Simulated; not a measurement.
## Run report: BN, geometry relaxation (part 1 of 2)

- system: BN (R3m, 2 atoms in the cell)
- method: DFT LDA, scalar-relativistic, plane waves, PAW, no spin polarisation

The structure derives from a Materials Project entry. It belongs to a series of runs on one base structure; here: relaxed at 9 GPa.

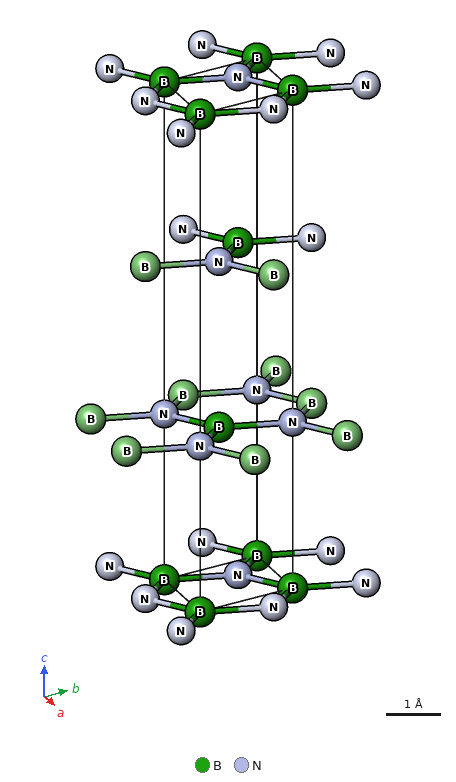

*The structure as given in the input (ball-and-stick view of the cell 3 times as large as that of the calculation, set on its symmetry axes, seen slightly off an axis; neighbours outside the cell are drawn fainter).*

Near neighbours in the crystal (not all of them lie inside the picture): B has 3 N at 1.44 Å; N has 3 B at 1.44 Å.

## Input file
```yaml
crystal:
  lattice:
    - [1.2442985528, 0.7183961044, 3.2240992216]
    - [-1.2442985528, 0.7183961044, 3.2240992216]
    - [0.0, -1.4367922088, 3.2240992216]
  atoms:
    - { symbol: B, position: [0.9997405136, 0.9997405136, 0.9997405136] }
    - { symbol: "N", position: [0.3326924864, 0.3326924864, 0.3326924864] }
basis:
  ecutwfc: 420
kpoints:
  mp_grid: { grid: [12, 12, 12] }
hamiltonian:
  xc: lda
scf:
  occupations: { method: fixed }
output:
  forces: true
  stress: true
  eigenvalues: true
  write_density: true
  write_potential: true
  elf: true
  volumetric_format: npy
relax:
  adjacent_minimum: "off"
  f_tol: 0.001
  max_steps: 60
  cell: { stress_tol: 0.02, p_target: 9.0 }
```

Machine: 1 thread of AMD EPYC (Zen 3), 64 GiB of memory available, shared host.

Launch command:
```bash
dft run input.yaml --threads 1 --pin off --max-ram 3072MiB --backend cpu --events-out ev --progress --plain --runs-dir out
```

## Log
```
basis.fft_grid_basis auto: the FFT boxes are laid along the combinations [[1, -1, 0], [0, 1, 0], [0, -1, 1]] of the cell's own vectors, 2.489, 3.530 and 2.489 Å long. The dense box has 18×24×18 points. Along the cell's own vectors, as sized, it would have 24×24×24, 1.78 times as many. Of the 6 symmetry operations that the crystal satisfies within crystal.symmetry.tolerance (time reversal apart; of a slab, those that keep its plane) the dense box along the cell's own vectors carries 6, and the one as laid loses 4 of those. basis.fft_grid_basis: typed keeps the cell's own vectors: state it where this run's energies or levels are differenced outside the engine with another run's, or held beside a run that keeps those vectors. Those combinations have planes normal to reciprocal vector 3, as the cell's own vectors have. Each planar average written beside output.write_density, output.write_potential has a row for each plane of the box: 18. The volumetric files lie along those combinations, not along the cell's own vectors: a cube or XSF file states them, and fields.json those of NumPy files.
Engine: dft, x86_64-unknown-linux-gnu
Pseudopotentials: kind: paw
Pseudopotential: B, paw, valence charge 3, recommended cutoff 420 eV (normal), B.paw
Pseudopotential: N, paw, valence charge 5, recommended cutoff 420 eV (normal), N.paw
Functional definition: SPW92
  exchange = slater_x
  correlation = pw_c
Crystal: 2 atoms, lattice volume = 17.292 Å³
Basis set: ecut = 420 eV, 311 PW (Γ), FFT grids on a1−a2, a2, −a2+a3
Bands: 8, of which v1, the nominal top of the filled ones, is band 4 counted from 1 (3 counted from 0)
Symmetry: 6 space group operations
Space group: R3m (ITA 160), of the structure as read, at distance tolerance 2.6e-5 Å
k-points: 189 of 1728 (time reversal used)
Non-local potential: B, projectors of the file, l = 0: 2, l = 1: 2, l = 2: 1
Non-local potential: N, projectors of the file, l = 0: 2, l = 1: 2, l = 2: 1
PAW form: soft (Blöchl's): semilocal exchange-correlation on the pseudo side does not see the compensation charge
PAW frozen core: B, regenerated for the run's functional, and the local potential with it (the file was generated under x = pbe(κ = 0.804, μ = 0.2195149727645171), c = pbe(β = 0.06672455060314922))
PAW frozen core: N, regenerated for the run's functional, and the local potential with it (the file was generated under x = pbe(κ = 0.804, μ = 0.2195149727645171), c = pbe(β = 0.06672455060314922))
PAW one-centre angular grid: B, 110 points (default); XC on 64 Gauss nodes
PAW one-centre angular grid: N, 110 points (default); XC on 64 Gauss nodes
Initial density: superposition of atomic densities (neutral atoms: chi_scale 0, normalization atom), corrected by the library's trained network
Initial wavefunctions: pseudopotential atomic-orbital guess
Functional: x = slater, c = lda
SCF iter   1: F=—  HF=-526.351316 eV  |F-HF|=—  |Δ(HF+E_count)|=         —  Δρ=8.93e-3  dr2=1.26e-2  ethr=1.77e-3  ⟨swp⟩=3.9  Hψ=8432  notcnv=0  defer=329
preconditioner: auto → none  [insulator: Δε(μ)=3.932 eV  Ē_g=18.594 eV  n_scr=2 (ndim 8)  ℏωp=25.3 eV  f_vac=0.000  ε∞_Penn≈2.8]
SCF iter   2: F=—  HF=-526.348511 eV  |F-HF|=—  |Δ(HF+E_count)|=   2.81e-3  Δρ=4.22e-3  dr2=1.40e-3  ethr=1.58e-4  ⟨swp⟩=2.3  Hψ=3561  notcnv=0  defer=371
SCF iter   3: F=—  HF=-526.348116 eV  |F-HF|=—  |Δ(HF+E_count)|=   3.95e-4  Δρ=1.60e-3  dr2=1.85e-4  ethr=1.74e-5  ⟨swp⟩=2.2  Hψ=2470  notcnv=0  defer=371
SCF iter   4: F=—  HF=-526.348077 eV  |F-HF|=—  |Δ(HF+E_count)|=   3.82e-5  Δρ=2.54e-4  dr2=5.42e-6  ethr=2.32e-6  ⟨swp⟩=1.0  Hψ=1512  notcnv=0  defer=186
SCF iter   5: F=—  HF=-526.348077 eV  |F-HF|=—  |Δ(HF+E_count)|=   3.52e-7  Δρ=2.83e-5  dr2=6.19e-8  ethr=6.77e-8  ⟨swp⟩=2.2  Hψ=2192  notcnv=0
SCF iter   6: F=-526.348077 eV  HF=-526.348077 eV  |F-HF|=3.54e-9  |Δ(HF+E_count)|=   1.08e-8  Δρ=9.53e-6  dr2=5.83e-9  ethr=7.74e-10  ⟨swp⟩=6.7  Hψ=10062  notcnv=0
SCF 1 converged in 6 iterations: F = -526.348077 eV  dr2 = 5.83e-9
  greatest PAW one-centre occupation: 0.793 electrons in one spin orbital (limit 2), on the N atom at site 1 (counted from 0), in its partial waves of l = 0
relax step   1: F+E_penalty+E_count = -526.34807712 eV  Δ(F+E_penalty+E_count) = +0.000e0 eV  max|allowed force component| = 5.177e-5 eV/Å  Δτ_max = 0.0000 Å  P = -0.004 GPa  Ω = 17.292 Å³  (6 SCF iters, dr2 threshold 1.00e-7 eV, accepted)
Crystal: 2 atoms, lattice volume = 16.297 Å³
Basis set: ecut = 420 eV, 305 PW (Γ), FFT grids on a1−a2, a2, −a2+a3
Initial density: handed on by an earlier stage of this run
Initial wavefunctions: those handed on with the density
iter 1 solved again at ethr=2.18e-4 eV; its pass at ethr=3.10e-3 eV (dr2=1.74e-2 eV) is discarded
SCF iter   1: F=—  HF=-526.350914 eV  |F-HF|=—  |Δ(HF+E_count)|=         —  Δρ=9.35e-3  dr2=1.84e-2  ethr=2.18e-4  ⟨swp⟩=1.0  Hψ=12505  notcnv=0  defer=64
preconditioner: auto → none  [insulator: Δε(μ)=3.971 eV  Ē_g=19.054 eV  n_scr=2 (ndim 8)  ℏωp=26.0 eV  f_vac=0.000  ε∞_Penn≈2.9]
SCF iter   2: F=—  HF=-526.344755 eV  |F-HF|=—  |Δ(HF+E_count)|=   6.16e-3  Δρ=4.32e-3  dr2=2.03e-3  ethr=2.18e-4  ⟨swp⟩=2.9  Hψ=2602  notcnv=0  defer=371
SCF iter   3: F=—  HF=-526.344209 eV  |F-HF|=—  |Δ(HF+E_count)|=   5.46e-4  Δρ=1.29e-3  dr2=2.66e-4  ethr=2.54e-5  ⟨swp⟩=2.2  Hψ=2519  notcnv=0  defer=371
SCF iter   4: F=—  HF=-526.344165 eV  |F-HF|=—  |Δ(HF+E_count)|=   4.42e-5  Δρ=3.60e-4  dr2=7.84e-6  ethr=3.32e-6  ⟨swp⟩=2.9  Hψ=2501  notcnv=0  defer=369
SCF iter   5: F=—  HF=-526.344167 eV  |F-HF|=—  |Δ(HF+E_count)|=   1.59e-6  Δρ=1.64e-5  dr2=3.02e-8  ethr=2.50e-9  ⟨swp⟩=8.8  Hψ=11651  notcnv=0
SCF iter   6: F=-526.344167 eV  HF=-526.344167 eV  |F-HF|=4.90e-11  |Δ(HF+E_count)|=   9.05e-9  Δρ=1.76e-6  dr2=1.45e-10  ethr=3.77e-10  ⟨swp⟩=5.3  Hψ=7716  notcnv=0
SCF 2 converged in 6 iterations: F = -526.344167 eV  dr2 = 1.45e-10
  greatest PAW one-centre occupation: 0.795 electrons in one spin orbital (limit 2), on the N atom at site 1 (counted from 0), in its partial waves of l = 0
relax step   2: F+E_penalty+E_count = -526.34416655 eV  Δ(F+E_penalty+E_count) = +3.911e-3 eV  max|allowed force component| = 3.090e-2 eV/Å  Δτ_max = 0.0002 Å  P = +4.878 GPa  Ω = 16.297 Å³  energy of the carried Pulay correction = +5.350e-3 eV  (6 SCF iters, dr2 threshold 2.00e-7 eV, accepted)
Crystal: 2 atoms, lattice volume = 15.397 Å³
Basis set: ecut = 420 eV, 291 PW (Γ), FFT grids on a1−a2, a2, −a2+a3
iter 1 solved again at ethr=1.65e-4 eV; its pass at ethr=3.10e-3 eV (dr2=1.32e-2 eV) is discarded
SCF iter   1: F=—  HF=-526.327830 eV  |F-HF|=—  |Δ(HF+E_count)|=         —  Δρ=8.69e-3  dr2=1.41e-2  ethr=1.65e-4  ⟨swp⟩=1.0  Hψ=12515  notcnv=0  defer=70
preconditioner: auto → none  [insulator: Δε(μ)=3.791 eV  Ē_g=19.324 eV  n_scr=2 (ndim 8)  ℏωp=26.8 eV  f_vac=0.000  ε∞_Penn≈2.9]
SCF iter   2: F=—  HF=-526.323423 eV  |F-HF|=—  |Δ(HF+E_count)|=   4.41e-3  Δρ=4.03e-3  dr2=1.60e-3  ethr=1.65e-4  ⟨swp⟩=2.7  Hψ=2522  notcnv=0  defer=371
SCF iter   3: F=—  HF=-526.323048 eV  |F-HF|=—  |Δ(HF+E_count)|=   3.75e-4  Δρ=1.31e-3  dr2=2.23e-4  ethr=2.00e-5  ⟨swp⟩=2.3  Hψ=2541  notcnv=0  defer=371
SCF iter   4: F=—  HF=-526.323022 eV  |F-HF|=—  |Δ(HF+E_count)|=   2.57e-5  Δρ=3.33e-4  dr2=6.13e-6  ethr=2.79e-6  ⟨swp⟩=2.7  Hψ=2271  notcnv=0  defer=360
SCF iter   5: F=—  HF=-526.323024 eV  |F-HF|=—  |Δ(HF+E_count)|=   1.79e-6  Δρ=1.36e-5  dr2=1.27e-8  ethr=2.50e-9  ⟨swp⟩=8.1  Hψ=11121  notcnv=0
SCF iter   6: F=-526.323024 eV  HF=-526.323024 eV  |F-HF|=5.55e-11  |Δ(HF+E_count)|=  9.98e-10  Δρ=1.97e-6  dr2=2.23e-10  ethr=1.58e-10  ⟨swp⟩=4.5  Hψ=7030  notcnv=0
SCF 3 converged in 6 iterations: F = -526.323024 eV  dr2 = 2.23e-10
  greatest PAW one-centre occupation: 0.796 electrons in one spin orbital (limit 2), on the N atom at site 1 (counted from 0), in its partial waves of l = 0
relax step   3: F+E_penalty+E_count = -526.32302388 eV  Δ(F+E_penalty+E_count) = +2.114e-2 eV  max|allowed force component| = 3.443e-2 eV/Å  Δτ_max = 0.0025 Å  P = +8.499 GPa  Ω = 15.397 Å³  energy of the carried Pulay correction = +1.049e-2 eV  (6 SCF iters, dr2 threshold 2.00e-7 eV, accepted)
Crystal: 2 atoms, lattice volume = 14.898 Å³
Basis set: ecut = 420 eV, 285 PW (Γ), FFT grids on a1−a2, a2, −a2+a3
iter 1 solved again at ethr=4.17e-5 eV; its pass at ethr=3.10e-3 eV (dr2=3.34e-3 eV) is discarded
SCF iter   1: F=—  HF=-526.301761 eV  |F-HF|=—  |Δ(HF+E_count)|=         —  Δρ=4.89e-3  dr2=3.89e-3  ethr=4.17e-5  ⟨swp⟩=1.4  Hψ=11955  notcnv=0  defer=225
preconditioner: auto → none  [insulator: Δε(μ)=3.638 eV  Ē_g=19.433 eV  n_scr=2 (ndim 8)  ℏωp=27.2 eV  f_vac=0.000  ε∞_Penn≈3.0]
SCF iter   2: F=—  HF=-526.300696 eV  |F-HF|=—  |Δ(HF+E_count)|=   1.07e-3  Δρ=2.33e-3  dr2=4.77e-4  ethr=4.17e-5  ⟨swp⟩=2.6  Hψ=2518  notcnv=0  defer=373
SCF iter   3: F=—  HF=-526.300611 eV  |F-HF|=—  |Δ(HF+E_count)|=   8.44e-5  Δρ=8.29e-4  dr2=7.30e-5  ethr=5.97e-6  ⟨swp⟩=2.6  Hψ=2569  notcnv=0  defer=373
SCF iter   4: F=—  HF=-526.300607 eV  |F-HF|=—  |Δ(HF+E_count)|=   3.84e-6  Δρ=1.77e-4  dr2=1.62e-6  ethr=9.12e-7  ⟨swp⟩=2.0  Hψ=2031  notcnv=0  defer=5
SCF iter   5: F=-526.300608 eV  HF=-526.300608 eV  |F-HF|=7.46e-10  |Δ(HF+E_count)|=   4.14e-7  Δρ=9.42e-6  dr2=4.62e-9  ethr=2.50e-9  ⟨swp⟩=9.6  Hψ=11049  notcnv=0
SCF 4 converged in 5 iterations: F = -526.300608 eV  dr2 = 4.62e-9
relax step   4: F+E_penalty+E_count = -526.30060787 eV  Δ(F+E_penalty+E_count) = +2.242e-2 eV  max|allowed force component| = 3.628e-2 eV/Å  Δτ_max = 0.0028 Å  P = +9.721 GPa  Ω = 14.898 Å³  energy of the carried Pulay correction = +1.348e-2 eV  (5 SCF iters, dr2 threshold 2.00e-7 eV, accepted)
Crystal: 2 atoms, lattice volume = 14.983 Å³
iter 1 solved again at ethr=2.75e-6 eV; its pass at ethr=3.10e-3 eV (dr2=2.20e-4 eV) is discarded
SCF iter   1: F=—  HF=-526.305186 eV  |F-HF|=—  |Δ(HF+E_count)|=         —  Δρ=1.17e-3  dr2=1.98e-4  ethr=2.75e-6  ⟨swp⟩=2.2  Hψ=11330  notcnv=0  defer=371
preconditioner: auto → none  [insulator: Δε(μ)=3.626 eV  Ē_g=19.367 eV  n_scr=2 (ndim 8)  ℏωp=27.1 eV  f_vac=0.000  ε∞_Penn≈3.0]
SCF iter   2: F=—  HF=-526.305124 eV  |F-HF|=—  |Δ(HF+E_count)|=   6.17e-5  Δρ=4.85e-4  dr2=2.06e-5  ethr=2.48e-6  ⟨swp⟩=2.5  Hψ=2293  notcnv=0  defer=315
SCF iter   3: F=—  HF=-526.305120 eV  |F-HF|=—  |Δ(HF+E_count)|=   3.88e-6  Δρ=1.69e-4  dr2=2.91e-6  ethr=2.57e-7  ⟨swp⟩=2.4  Hψ=2215  notcnv=0  defer=327
SCF iter   4: F=-526.305120 eV  HF=-526.305120 eV  |F-HF|=2.57e-8  |Δ(HF+E_count)|=   1.02e-7  Δρ=4.40e-5  dr2=1.06e-7  ethr=2.50e-9  ⟨swp⟩=8.3  Hψ=11457  notcnv=0
SCF 5 converged in 4 iterations: F = -526.305120 eV  dr2 = 1.06e-7
relax step   5: F+E_penalty+E_count = -526.30512033 eV  Δ(F+E_penalty+E_count) = -4.512e-3 eV  max|allowed force component| = 5.930e-2 eV/Å  Δτ_max = 0.0043 Å  P = +9.228 GPa  Ω = 14.983 Å³  energy of the carried Pulay correction = +1.297e-2 eV  (4 SCF iters, dr2 threshold 2.00e-7 eV, accepted)
Crystal: 2 atoms, lattice volume = 15.028 Å³
iter 1 solved again at ethr=7.53e-7 eV; its pass at ethr=3.10e-3 eV (dr2=6.02e-5 eV) is discarded
SCF iter   1: F=—  HF=-526.307614 eV  |F-HF|=—  |Δ(HF+E_count)|=         —  Δρ=6.48e-4  dr2=5.50e-5  ethr=7.53e-7  ⟨swp⟩=2.1  Hψ=11280  notcnv=0  defer=372
preconditioner: auto → none  [insulator: Δε(μ)=3.629 eV  Ē_g=19.358 eV  n_scr=2 (ndim 8)  ℏωp=27.1 eV  f_vac=0.000  ε∞_Penn≈3.0]
SCF iter   2: F=—  HF=-526.307598 eV  |F-HF|=—  |Δ(HF+E_count)|=   1.66e-5  Δρ=2.63e-4  dr2=5.39e-6  ethr=6.88e-7  ⟨swp⟩=2.4  Hψ=2145  notcnv=0  defer=372
SCF iter   3: F=—  HF=-526.307597 eV  |F-HF|=—  |Δ(HF+E_count)|=   5.64e-7  Δρ=9.51e-5  dr2=9.12e-7  ethr=6.73e-8  ⟨swp⟩=2.5  Hψ=2299  notcnv=0  defer=372
SCF iter   4: F=-526.307597 eV  HF=-526.307597 eV  |F-HF|=1.24e-8  |Δ(HF+E_count)|=   6.06e-8  Δρ=3.00e-5  dr2=4.57e-8  ethr=2.50e-9  ⟨swp⟩=10.2  Hψ=11099  notcnv=0
SCF 6 converged in 4 iterations: F = -526.307597 eV  dr2 = 4.57e-8
relax step   6: F+E_penalty+E_count = -526.30759719 eV  Δ(F+E_penalty+E_count) = -2.477e-3 eV  max|allowed force component| = 1.168e-3 eV/Å  Δτ_max = 0.0033 Å  P = +9.098 GPa  Ω = 15.028 Å³  energy of the carried Pulay correction = +1.270e-2 eV  (4 SCF iters, dr2 threshold 2.00e-7 eV, accepted)
Crystal: 2 atoms, lattice volume = 15.036 Å³
iter 1 solved again at ethr=2.60e-8 eV; its pass at ethr=3.10e-3 eV (dr2=2.08e-6 eV) is discarded
SCF iter   1: F=—  HF=-526.307981 eV  |F-HF|=—  |Δ(HF+E_count)|=         —  Δρ=1.08e-4  dr2=2.00e-6  ethr=2.60e-8  ⟨swp⟩=1.2  Hψ=10364  notcnv=0
preconditioner: auto → none  [insulator: Δε(μ)=3.632 eV  Ē_g=19.355 eV  n_scr=2 (ndim 8)  ℏωp=27.1 eV  f_vac=0.000  ε∞_Penn≈3.0]
SCF iter   2: F=—  HF=-526.307980 eV  |F-HF|=—  |Δ(HF+E_count)|=   6.02e-7  Δρ=4.94e-5  dr2=2.22e-7  ethr=2.50e-8  ⟨swp⟩=2.4  Hψ=2182  notcnv=0
SCF iter   3: F=-526.307980 eV  HF=-526.307980 eV  |F-HF|=8.13e-9  |Δ(HF+E_count)|=   4.82e-8  Δρ=1.65e-5  dr2=3.09e-8  ethr=5.08e-10  ⟨swp⟩=8.4  Hψ=9809  notcnv=0
SCF 7 converged in 3 iterations: F = -526.307980 eV  dr2 = 3.09e-8
relax step   7: F+E_penalty+E_count = -526.30798034 eV  Δ(F+E_penalty+E_count) = -3.831e-4 eV  max|allowed force component| = 5.115e-5 eV/Å  Δτ_max = 0.0001 Å  P = +9.003 GPa  Ω = 15.036 Å³  energy of the carried Pulay correction = +1.266e-2 eV  (3 SCF iters, dr2 threshold 4.07e-8 eV, accepted)
Initial wavefunctions: pseudopotential atomic-orbital guess (no wavefunctions were taken with the density)
iter 1 solved again at ethr=1.57e-7 eV; its pass at ethr=3.10e-3 eV (dr2=1.25e-5 eV) is discarded
SCF iter   1: F=—  HF=-526.302688 eV  |F-HF|=—  |Δ(HF+E_count)|=         —  Δρ=6.85e-4  dr2=8.83e-6  ethr=1.57e-7  ⟨swp⟩=2.0  Hψ=12176  notcnv=0  defer=353
preconditioner: auto → none  [insulator: Δε(μ)=3.631 eV  Ē_g=19.356 eV  n_scr=2 (ndim 8)  ℏωp=27.1 eV  f_vac=0.000  ε∞_Penn≈3.0]
SCF iter   2: F=—  HF=-526.302693 eV  |F-HF|=—  |Δ(HF+E_count)|=   4.35e-6  Δρ=3.33e-4  dr2=2.19e-6  ethr=1.10e-7  ⟨swp⟩=2.5  Hψ=2281  notcnv=0  defer=43
SCF iter   3: F=—  HF=-526.302694 eV  |F-HF|=—  |Δ(HF+E_count)|=   1.75e-6  Δρ=1.04e-4  dr2=5.88e-7  ethr=2.74e-8  ⟨swp⟩=2.3  Hψ=2223  notcnv=0
SCF iter   4: F=—  HF=-526.302694 eV  |F-HF|=—  |Δ(HF+E_count)|=   1.65e-8  Δρ=9.39e-6  dr2=3.38e-9  ethr=7.36e-9  ⟨swp⟩=2.5  Hψ=2259  notcnv=0
SCF iter   5: F=—  HF=-526.302694 eV  |F-HF|=—  |Δ(HF+E_count)|=   1.09e-9  Δρ=7.78e-7  dr2=3.05e-11  ethr=4.22e-11  ⟨swp⟩=2.0  Hψ=2121  notcnv=0
SCF iter   6: F=-526.302694 eV  HF=-526.302694 eV  |F-HF|=3.41e-13  |Δ(HF+E_count)|=  2.27e-12  Δρ=4.80e-8  dr2=1.43e-13  ethr=1.00e-12  ⟨swp⟩=5.9  Hψ=7283  notcnv=0
SCF 8 converged in 6 iterations: F = -526.302694 eV  dr2 = 1.43e-13
relax step   8: F+E_penalty+E_count = -526.30269443 eV  Δ(F+E_penalty+E_count) = +5.286e-3 eV  max|allowed force component| = 1.800e-4 eV/Å  Δτ_max = 0.0000 Å  P = +8.433 GPa  Ω = 15.036 Å³  stress off target by 8.31e-1 GPa  SCF on the basis re-selected at this cell (its energy is not comparable with the rows above)  (6 SCF iters)
basis re-selected at this cell: Δ(F+E_penalty+E_count) = +5.286e-3 eV, ΔP = -0.571 GPa vs the last step (what re-selecting the basis moved, of the pressure what is left beyond the Pulay correction that the steps carried, after the strain that the cell walked since its last selection, with what the two solves' SCF thresholds leave and, on support functions, any second-order correction that the steps lacked; it is no measure of the basis error at this ecutwfc). This SCF's stress stands 8.31e-1 GPa from its target on what of the cell is left free (relax.cell.stress_tol is 2.00e-2 GPa) and its largest allowed force component is 1.80e-4 eV/Å (relax.f_tol is 1.00e-3 eV/Å): not within both, so this SCF does not close the relaxation
Crystal: 2 atoms, lattice volume = 14.919 Å³
iter 1 solved again at ethr=3.68e-6 eV; its pass at ethr=3.10e-3 eV (dr2=2.95e-4 eV) is discarded
SCF iter   1: F=—  HF=-526.297223 eV  |F-HF|=—  |Δ(HF+E_count)|=         —  Δρ=1.25e-3  dr2=2.67e-4  ethr=3.68e-6  ⟨swp⟩=2.1  Hψ=11371  notcnv=0  defer=370
preconditioner: auto → none  [insulator: Δε(μ)=3.619 eV  Ē_g=19.404 eV  n_scr=2 (ndim 8)  ℏωp=27.2 eV  f_vac=0.000  ε∞_Penn≈3.0]
SCF iter   2: F=—  HF=-526.297144 eV  |F-HF|=—  |Δ(HF+E_count)|=   7.92e-5  Δρ=5.71e-4  dr2=3.09e-5  ethr=3.33e-6  ⟨swp⟩=2.4  Hψ=2446  notcnv=0  defer=369
SCF iter   3: F=—  HF=-526.297137 eV  |F-HF|=—  |Δ(HF+E_count)|=   7.14e-6  Δρ=1.90e-4  dr2=4.32e-6  ethr=3.86e-7  ⟨swp⟩=2.5  Hψ=2241  notcnv=0
SCF iter   4: F=-526.297136 eV  HF=-526.297136 eV  |F-HF|=1.84e-8  |Δ(HF+E_count)|=   3.55e-7  Δρ=4.49e-5  dr2=1.11e-7  ethr=2.50e-9  ⟨swp⟩=8.0  Hψ=11370  notcnv=0
SCF 9 converged in 4 iterations: F = -526.297136 eV  dr2 = 1.11e-7
relax step   9: F+E_penalty+E_count = -526.29713618 eV  Δ(F+E_penalty+E_count) = +5.558e-3 eV  max|allowed force component| = 5.540e-4 eV/Å  Δτ_max = 0.0007 Å  P = +9.051 GPa  Ω = 14.919 Å³  energy of the carried Pulay correction = +7.465e-4 eV  (4 SCF iters, dr2 threshold 2.00e-7 eV, accepted)
Crystal: 2 atoms, lattice volume = 14.928 Å³
iter 1 solved again at ethr=2.36e-8 eV; its pass at ethr=3.10e-3 eV (dr2=1.89e-6 eV) is discarded
SCF iter   1: F=—  HF=-526.297601 eV  |F-HF|=—  |Δ(HF+E_count)|=         —  Δρ=9.87e-5  dr2=1.62e-6  ethr=2.36e-8  ⟨swp⟩=2.0  Hψ=10916  notcnv=0
preconditioner: auto → none  [insulator: Δε(μ)=3.610 eV  Ē_g=19.393 eV  n_scr=2 (ndim 8)  ℏωp=27.2 eV  f_vac=0.000  ε∞_Penn≈3.0]
SCF iter   2: F=—  HF=-526.297600 eV  |F-HF|=—  |Δ(HF+E_count)|=   6.08e-7  Δρ=3.66e-5  dr2=1.60e-7  ethr=2.02e-8  ⟨swp⟩=2.4  Hψ=2155  notcnv=0
SCF iter   3: F=—  HF=-526.297600 eV  |F-HF|=—  |Δ(HF+E_count)|=   5.78e-8  Δρ=9.83e-6  dr2=1.67e-8  ethr=2.00e-9  ⟨swp⟩=2.5  Hψ=2294  notcnv=0
SCF iter   4: F=-526.297600 eV  HF=-526.297600 eV  |F-HF|=3.07e-11  |Δ(HF+E_count)|=   5.81e-9  Δρ=1.80e-6  dr2=1.93e-10  ethr=1.82e-10  ⟨swp⟩=8.0  Hψ=9148  notcnv=0
SCF 10 converged in 4 iterations: F = -526.297600 eV  dr2 = 1.93e-10
```

Run time: the LDA cell relaxation behind this (2 atoms in its input) took 83 s of wall time on one thread of AMD EPYC 7R43 (Zen 3). The machine was shared with other jobs. The program was a development build.
